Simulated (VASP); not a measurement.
# Atoms in HoAl₃

HoAl₃, cubic, space group Pm3̄m (No. 221); a = 4.150 Å. Cell and atoms were relaxed with PBEsol with D3(BJ) dispersion in VASP.

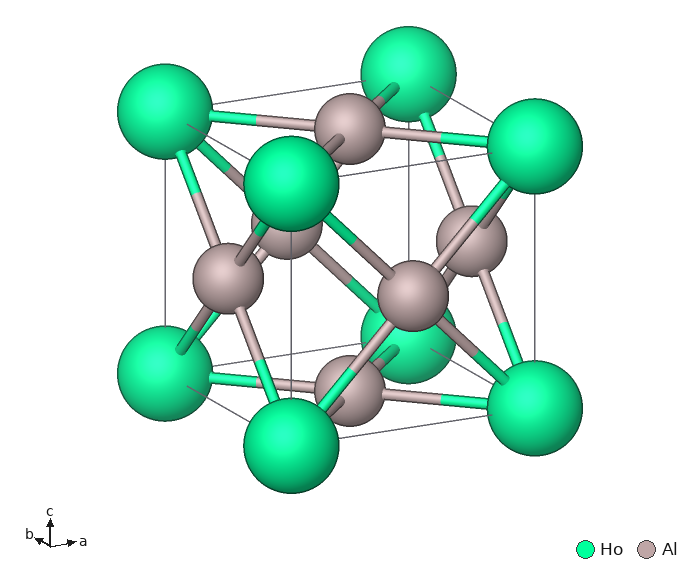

The frame is the conventional cell.

Around each Ho lie twelve Al, at the corners of a regular cuboctahedron, 2.93 Å away. Around each Al lie four Ho, in a flat square, 2.93 Å away.

The conventional cell holds 1 formula unit in 71.5 Å³, which makes a density of 5.71 g/cm³. The structure is taken as given: this run doesn't tell whether it is the form that the compound takes at room conditions.

Run time: 59 s on 8 MPI ranks of Intel Xeon Platinum 8259CL at 2.50GHz (Skylake/Cascade Lake), shared host (VASP, cell relaxation, PBEsol+D3(BJ), spin-polarised, HoAl3, 4 atoms, k-mesh 8×8×8, cutoff 450 eV).
